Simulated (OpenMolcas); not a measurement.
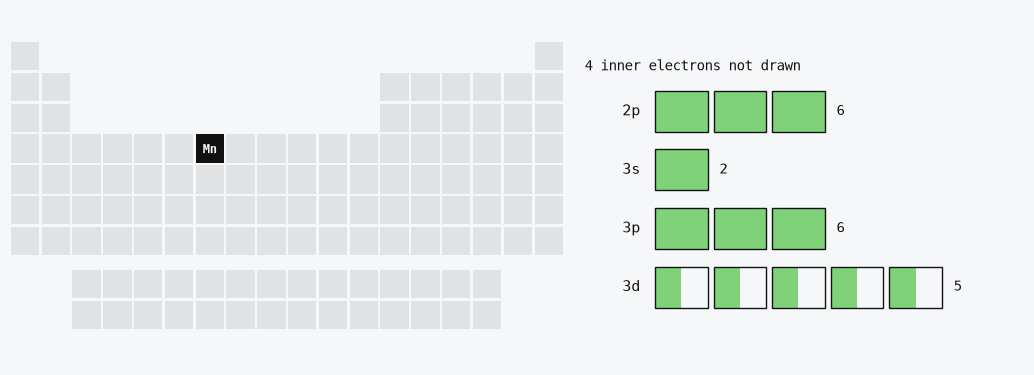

Fig. 1: Left, the place of manganese in the periodic table; right, the outer shells of the leading configuration of the lowest level: a box for each of the 2l + 1 orbitals, shaded by the share of the shell that is filled, with the electron count at the right.

**Multiconfigurational calculation: Mn²⁺ (part 1 of 2)**

Mn²⁺, among 3 point charges of −3 e at 1.77 Å, trigonal planar (D3h), whose field is part of the energies. Computed at this level: state-averaged CASSCF, active space 5 electrons in the shell 3d, basis ANO-RCC-VDZP, DKH2 scalar Hamiltonian, spin-orbit coupling by RASSI with atomic mean-field integrals (OpenMolcas).

**Input file**
```
&GATEWAY
Coord
1

Mn 0.0 0.0 0.0
Basis=ANO-RCC-VDZP
Group=NoSym
NoMove
AngMom=0.0 0.0 0.0
AMFI
XField
3 Angstrom 0
1.770000 0.000000 0.000000 -3.000000
-0.885000 1.532865 0.000000 -3.000000
-0.885000 -1.532865 0.000000 -3.000000
&SEWARD
&RASSCF
FileOrb=start.orb
Symmetry=1
Spin=6
nActEl=5 0 0
Inactive=9
Ras2=5
CIRoot=1 1 1
SDav=1
CIMx=300
Iter=120 100
PrWF=0.3
OrbListing=Nothing
MaxOrb=0
SupSym
1
10 10 11 12 13 14 23 24 25 26 27
>>> COPY $Project.JobIph JOB001
&RASSCF
FileOrb=start.orb
Symmetry=1
Spin=4
nActEl=5 0 0
Inactive=9
Ras2=5
CIRoot=24 24 1
SDav=24
CIMx=300
Iter=120 100
PrWF=0.3
OrbListing=Nothing
MaxOrb=0
SupSym
1
10 10 11 12 13 14 23 24 25 26 27
>>> COPY $Project.JobIph JOB002
&RASSCF
FileOrb=start.orb
Symmetry=1
Spin=2
nActEl=5 0 0
Inactive=9
Ras2=5
CIRoot=75 75 1
SDav=75
CIMx=300
Iter=120 100
PrWF=0.3
OrbListing=Nothing
MaxOrb=0
SupSym
1
10 10 11 12 13 14 23 24 25 26 27
>>> COPY $Project.JobIph JOB003
&RASSI
NrOfJobIphs=3 1 24 75
1
1 2 3 4 5 6 7 8 9 10 11 12 13 14 15 16 17 18 19 20 21 22 23 24
1 2 3 4 5 6 7 8 9 10 11 12 13 14 15 16 17 18 19 20 21 22 23 24 25 26 27
28 29 30 31 32 33 34 35 36 37 38 39 40 41 42 43 44 45 46 47 48 49 50 51
52 53 54 55 56 57 58 59 60 61 62 63 64 65 66 67 68 69 70 71 72 73 74 75
IphNames
JOB001
JOB002
JOB003
EJob
SpinOrbit
DIPRint=1.0
SOCoupling=1000.0
Subsets=2
Property=9
'ANGMOM' 1 'ANGMOM' 2 'ANGMOM' 3 'MLTPL  1' 1 'MLTPL  1' 2 'MLTPL  1' 3
'AMFI' 1 'AMFI' 2 'AMFI' 3
SOProperty=3
'ANGMOM' 1 'ANGMOM' 2 'ANGMOM' 3
```

The file start.orb holds starting orbitals from an earlier step. A driver script formed the levels outside the program, from RASSI's spin-orbit matrix and the active-space energies, averaged over the components of each term or state.

Hardware: 1 CPU thread, shared host.

Command:
```bash
OMP_NUM_THREADS=1 MOLCAS_MEM=1689 MOLCAS_PROJECT=a pymolcas a.inp > a.log  # once for each step of the input, in one work folder
```

**Log (extracts)**
```
--- SEWARD ---
Basis set label: MN.ANO-RCC...5S4P2D1F.

      Electronic valence basis set:
      ------------------
      Associated Effective Charge  25.000000 au
      Associated Actual Charge     25.000000 au
      Nuclear Model: Point charge

      Shell  nPrim  nBasis  Cartesian Spherical Contaminant
         s      21       5        X
         p      15       4        X
         d      10       2                 X
         f       6       1                 X
                  Relativistic Douglas-Kroll-Hess integrals:
                    - DKH order of Hamiltonian: 2
                    - DKH order of Properties : 0
                  Atomic mean-field integrals
--- RASSCF ---
Wave function specifications:
      -----------------------------

      Number of closed shell electrons          18
      Number of electrons in active shells       5
      Max number of holes in RAS1 space          0
      Max nr of electrons in RAS3 space          0
      Number of inactive orbitals                9
      Number of active orbitals                  5
      Number of secondary orbitals              20
      Spin quantum number                      2.5
      State symmetry                             1
Orbital specifications:
      -----------------------

      Symmetry species                           1
                                                 a
      Frozen orbitals                            0
      Inactive orbitals                          9
      Active orbitals                            5
      RAS1 orbitals                              0
      RAS2 orbitals                              5
      RAS3 orbitals                              0
      Secondary orbitals                        20
      Deleted orbitals                           0
      Number of basis functions                 34
      Number of CSFs                             1
      Number of root(s) required                 1
      Iter CI   SX   CI       RASSCF       Energy    max ROT     max BLB   max BLB  Level Ln srch  Step   QN
          iter iter root      energy       change     param      element    value   shift minimum  type update
 Nr of preliminary CI iterations:   1
      Total energies have been shifted. Add                -1000.00 au
        1   1    6    1  -161.97809063    0.00E+00  -1.11E-01*  14  27 1  1.43E-01*  0.00   0.00    SX    NO
        2   1    7    1  -162.00258778   -2.45E-02*  6.25E-02    9  22 1  1.20E-01*  0.00   0.00    SX    NO
        3   1    6    1  -162.00469885   -2.11E-03* -4.61E-02    7  20 1 -9.24E-02*  0.00   0.00    SX    NO
        4   1    6    1  -162.00685075   -2.15E-03*  4.20E-02    9  22 1  8.14E-02*  0.00   0.00    SX    NO
        5   1    6    1  -162.00771456   -8.64E-04* -1.85E-02    7  20 1 -7.20E-02*  0.00   0.52    LS   YES
        6   1    5    1  -162.01251889   -4.80E-03* -1.96E-03    7  20 1 -4.41E-03*  0.00   1.09    QN   YES
        7   1    5    1  -162.01255001   -3.11E-05*  6.56E-05    9  22 1  4.08E-04*  0.00   0.97    QN   YES
        8   1    3    1  -162.01255007   -6.43E-08* -2.16E-05    9  22 1  4.74E-05   0.00   1.11    QN   YES
        9   1    3    1  -162.01255007   -1.37E-09  -3.06E-06   12  25 1  3.29E-06   0.00   1.06    QN   YES
      Convergence after  9 iterations
       10   1    3    1  -162.01255007   -1.55E-11  -3.06E-06    7  20 1 -4.72E-07   0.00   1.06    QN   YES
      Natural orbitals and occupation numbers for root  1
      sym 1:   1.000000   1.000000   1.000000   1.000000   1.000000
::    RASSCF root number  1 Total energy:  -1162.01255007
--- RASSCF ---
Wave function specifications:
      -----------------------------

      Number of closed shell electrons          18
      Number of electrons in active shells       5
      Max number of holes in RAS1 space          0
      Max nr of electrons in RAS3 space          0
      Number of inactive orbitals                9
      Number of active orbitals                  5
      Number of secondary orbitals              20
      Spin quantum number                      1.5
      State symmetry                             1
Orbital specifications:
      -----------------------

      Symmetry species                           1
                                                 a
      Frozen orbitals                            0
      Inactive orbitals                          9
      Active orbitals                            5
      RAS1 orbitals                              0
      RAS2 orbitals                              5
      RAS3 orbitals                              0
      Secondary orbitals                        20
      Deleted orbitals                           0
      Number of basis functions                 34
      Number of CSFs                            24
      Number of root(s) required                24
      Iter CI   SX   CI       RASSCF       Energy    max ROT     max BLB   max BLB  Level Ln srch  Step   QN
          iter iter root      energy       change     param      element    value   shift minimum  type update
 Nr of preliminary CI iterations:   1
      Total energies have been shifted. Add                -1000.00 au
        1   1    3    0  -161.82948176    0.00E+00   2.15E-02   14  27 1 -2.45E-02*  0.00   0.00    SX    NO
        2   1    6    0  -161.83027136   -7.90E-04* -1.51E-02    7  22 1 -3.36E-02*  0.00   0.00    SX    NO
        3   1    6    0  -161.83042720   -1.56E-04*  1.46E-02    9  20 1  2.58E-02*  0.00   0.00    SX    NO
        4   1    6    0  -161.83051919   -9.20E-05* -1.32E-02    9  20 1 -2.44E-02*  0.00   0.00    SX    NO
        5   1    6    0  -161.83061541   -9.62E-05*  6.14E-03    9  20 1  2.22E-02*  0.00   0.52    LS   YES
        6   1    5    0  -161.83106618   -4.51E-04* -1.51E-04    9  20 1  6.11E-04*  0.00   1.03    QN   YES
        7   1    3    0  -161.83106647   -2.94E-07*  1.55E-06    9  20 1  8.69E-06   0.00   1.01    QN   YES
        8   1    2    0  -161.83106647   -3.75E-11  -1.36E-07    7  19 1  6.15E-07   0.00   1.03    QN   YES
      Convergence after  8 iterations
        9   1    2    0  -161.83106647    2.73E-12  -1.36E-07    7  19 1  7.65E-08   0.00   1.03    QN   YES
      Natural orbitals and occupation numbers for root  1
      sym 1:   0.550044   1.449957   1.000000   1.449956   0.550043
      Natural orbitals and occupation numbers for root  2
      sym 1:   0.550044   1.449956   1.000000   1.449957   0.550043
      Natural orbitals and occupation numbers for root  3
      sym 1:   0.537054   1.462946   1.004760   1.522286   0.472954
::    RASSCF root number  1 Total energy:  -1161.92905890
::    RASSCF root number  2 Total energy:  -1161.92905890
::    RASSCF root number  3 Total energy:  -1161.92610846
::    RASSCF root number  4 Total energy:  -1161.92610846
::    RASSCF root number  5 Total energy:  -1161.92025937
::    RASSCF root number  6 Total energy:  -1161.92025937
::    RASSCF root number  7 Total energy:  -1161.87254182
::    RASSCF root number  8 Total energy:  -1161.86808491
::    RASSCF root number  9 Total energy:  -1161.86808491
::    RASSCF root number 10 Total energy:  -1161.86594927
::    RASSCF root number 11 Total energy:  -1161.86594927
::    RASSCF root number 12 Total energy:  -1161.85752447
::    RASSCF root number 13 Total energy:  -1161.85752447
::    RASSCF root number 14 Total energy:  -1161.84501431
::    RASSCF root number 15 Total energy:  -1161.83358390
::    RASSCF root number 16 Total energy:  -1161.82398578
::    RASSCF root number 17 Total energy:  -1161.82398578
::    RASSCF root number 18 Total energy:  -1161.77905932
::    RASSCF root number 19 Total energy:  -1161.71077995
::    RASSCF root number 20 Total energy:  -1161.71077995
::    RASSCF root number 21 Total energy:  -1161.70849557
::    RASSCF root number 22 Total energy:  -1161.70849557
::    RASSCF root number 23 Total energy:  -1161.69745130
::    RASSCF root number 24 Total energy:  -1161.69745130
--- RASSCF ---
Wave function specifications:
      -----------------------------

      Number of closed shell electrons          18
      Number of electrons in active shells       5
      Max number of holes in RAS1 space          0
      Max nr of electrons in RAS3 space          0
      Number of inactive orbitals                9
      Number of active orbitals                  5
      Number of secondary orbitals              20
      Spin quantum number                      0.5
      State symmetry                             1
Orbital specifications:
      -----------------------

      Symmetry species                           1
                                                 a
      Frozen orbitals                            0
      Inactive orbitals                          9
      Active orbitals                            5
      RAS1 orbitals                              0
      RAS2 orbitals                              5
      RAS3 orbitals                              0
      Secondary orbitals                        20
      Deleted orbitals                           0
      Number of basis functions                 34
      Number of CSFs                            75
      Number of root(s) required                75
      Iter CI   SX   CI       RASSCF       Energy    max ROT     max BLB   max BLB  Level Ln srch  Step   QN
          iter iter root      energy       change     param      element    value   shift minimum  type update
 Nr of preliminary CI iterations:   1
      Total energies have been shifted. Add                -1000.00 au
        1   1    4    0  -161.72311864    0.00E+00   1.18E-02   14  27 1 -1.47E-02*  0.00   0.00    SX    NO
        2   1    6    0  -161.72339238   -2.74E-04*  9.05E-03    7  22 1 -2.00E-02*  0.00   0.00    SX    NO
        3   1    6    0  -161.72343942   -4.70E-05*  8.76E-03    8  21 1  1.55E-02*  0.00   0.00    SX    NO
        4   1    6    0  -161.72346967   -3.02E-05* -8.07E-03    8  21 1 -1.49E-02*  0.00   0.00    SX    NO
        5   1    6    0  -161.72349985   -3.02E-05*  3.81E-03    8  21 1  1.38E-02*  0.00   0.52    LS   YES
        6   1    4    0  -161.72367551   -1.76E-04* -6.02E-05    9  20 1  2.20E-04*  0.00   1.02    QN   YES
        7   1    3    0  -161.72367556   -4.56E-08*  1.26E-06    7  19 1  4.12E-06   0.00   1.01    QN   YES
        8   1    2    0  -161.72367556   -1.52E-11  -1.95E-07    7  19 1  8.49E-07   0.00   1.13    QN   YES
      Convergence after  8 iterations
        9   1    2    0  -161.72367556    1.36E-12  -1.95E-07    7  22 1  5.89E-08   0.00   1.13    QN   YES
      Natural orbitals and occupation numbers for root  1
      sym 1:   0.209319   1.790224   1.000914   1.790224   0.209319
      Natural orbitals and occupation numbers for root  2
      sym 1:   0.067139   1.863434   0.191357   1.863434   1.014638
      Natural orbitals and occupation numbers for root  3
      sym 1:   0.067139   1.863434   0.191357   1.863434   1.014638
::    RASSCF root number  1 Total energy:  -1161.87459569
::    RASSCF root number  2 Total energy:  -1161.86512916
::    RASSCF root number  3 Total energy:  -1161.86512916
::    RASSCF root number  4 Total energy:  -1161.86233320
::    RASSCF root number  5 Total energy:  -1161.86233320
::    RASSCF root number  6 Total energy:  -1161.86004503
::    RASSCF root number  7 Total energy:  -1161.86004503
::    RASSCF root number  8 Total energy:  -1161.85254798
::    RASSCF root number  9 Total energy:  -1161.85254798
::    RASSCF root number 10 Total energy:  -1161.85033430
::    RASSCF root number 11 Total energy:  -1161.85033430
::    RASSCF root number 12 Total energy:  -1161.84303437
::    RASSCF root number 13 Total energy:  -1161.84303437
::    RASSCF root number 14 Total energy:  -1161.83371783
::    RASSCF root number 15 Total energy:  -1161.83349308
::    RASSCF root number 16 Total energy:  -1161.83349308
::    RASSCF root number 17 Total energy:  -1161.83040212
::    RASSCF root number 18 Total energy:  -1161.81930691
::    RASSCF root number 19 Total energy:  -1161.81930691
::    RASSCF root number 20 Total energy:  -1161.81098194
::    RASSCF root number 21 Total energy:  -1161.81098194
::    RASSCF root number 22 Total energy:  -1161.81017726
::    RASSCF root number 23 Total energy:  -1161.81017726
::    RASSCF root number 24 Total energy:  -1161.80975974
::    RASSCF root number 25 Total energy:  -1161.80975974
::    RASSCF root number 26 Total energy:  -1161.79629067
::    RASSCF root number 27 Total energy:  -1161.79629067
::    RASSCF root number 28 Total energy:  -1161.78757657
::    RASSCF root number 29 Total energy:  -1161.78063815
::    RASSCF root number 30 Total energy:  -1161.78063815
```

(Continued in part 2.) Outcome of the run: converged.

The OpenMolcas run behind this took 21 s of wall time on one thread (processor not recorded).
